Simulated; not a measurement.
Input file:

```
crystal:
  lattice:
    - [2.8805347711, -2.8805347711, 0.0]
    - [2.8805347711, 0.0, -2.8805347711]
    - [7.0413072183, 5.4410101233, 4.8008912853]
  atoms:
    - { symbol: Ge, position: [0.6064851852, 0.4861222222, 0.5416333333] }
    - { symbol: Ge, position: [0.9768555556, -0.0694333333, 0.2083] }
    - { symbol: Ge, position: [0.2361148148, 0.0416777778, 0.8749666667] }
    - { symbol: Ge, position: [0.5787074074, 0.4027888889, 0.7916333333] }
    - { symbol: Ge, position: [0.9490777778, -0.1527666667, 0.4583] }
    - { symbol: Ge, position: [0.3194481481, 0.2916777778, 0.1249666667] }
basis:
  ecutwfc: 420
kpoints:
  mp_grid: { grid: [12, 12, 5] }
hamiltonian:
  xc: pbe
scf:
  occupations: { method: gaussian, width: 0.15 }
output:
  forces: true
  stress: true
  eigenvalues: true
  write_density: true
  write_potential: true
  elf: true
  volumetric_format: npy
```

Run with:

```sh
dft run input.yaml --threads 2 --pin off --max-ram 4096MiB --backend cpu --events-out ev --progress --plain --runs-dir out
```

Below, planes, directions and counts refer to the conventional cell (a = 4.07 Å, b = 4.07 Å, c = 10.11 Å, α = 83.57°, β = 80.99°, γ = 60.00°).

Space group P-1; not relaxed (largest force 0.8 eV/Å).

Method: DFT PBE, scalar-relativistic, plane waves, PAW.

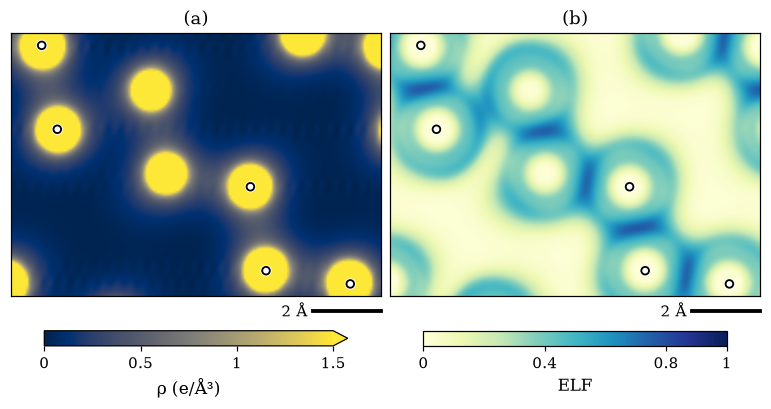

Ge. (a) valence pseudo-density; (b) electron localisation function on the (11̄0) plane of the conventional cell. Circles mark the nuclei in the plane (Ge).

Core electrons are frozen (PAW), and the valence fields are smoothed inside the atomic spheres.

### What do the fields say about this system?

The section cuts through Ge sites.
Atoms just off the plane (Ge, 0.3 Å away) can leave unmarked features too.
Ge–Ge (2.49 Å): ρ at the midpoint is about 0.47 e/Å³; the ELF peaks at about 0.75 between the atoms.
The density dies away to nearly zero in the voids.

### Does the calculation make it a metal, or give it a gap?

It is gapless in this calculation (a metal or semimetal).

The PBE single point behind this (6 atoms in its input) took 84 s on 2 threads of Arm Neoverse V2, with a peak memory of 1.6 GiB. The host was shared with other jobs. The program was a development build.
